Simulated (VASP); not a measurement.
# Which axis? Three views of NiO

NiO, trigonal, space group R3̄m (No. 166), with a = 2.923 Å and c = 7.088 Å. This is the relaxed structure, by PBEsol in VASP.

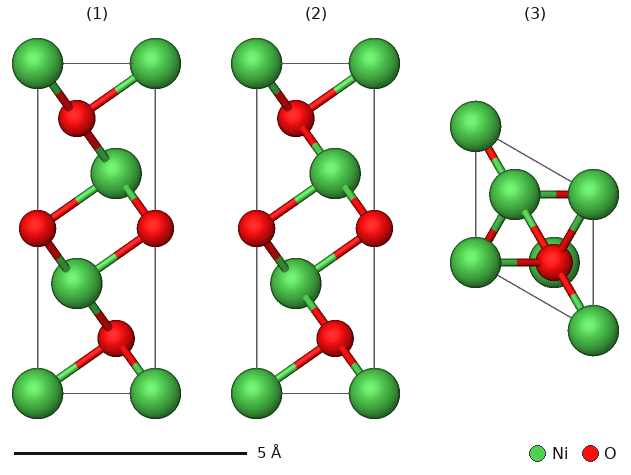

**Which panel looks down c?** Panel (3). Down c the outline of a hexagonal cell is a rhombus with angles of 60° and 120°, 2.92 Å on a side. The other two show rectangles of 2.53 by 7.09 Å, since a and b make an angle of 120° and so one of them is seen foreshortened.

Atoms that lie behind one another merge in such a view: the 16 balls drawn show at 10 places down a, 10 places down b and 6 places down c.

Measured cost: 33 s on 8 MPI ranks of Intel Xeon Platinum 8488C (Sapphire Rapids), shared host (VASP, cell relaxation, PBEsol, spin-polarised, NiO, 4 atoms, k-mesh 8×8×8, cutoff 520 eV).
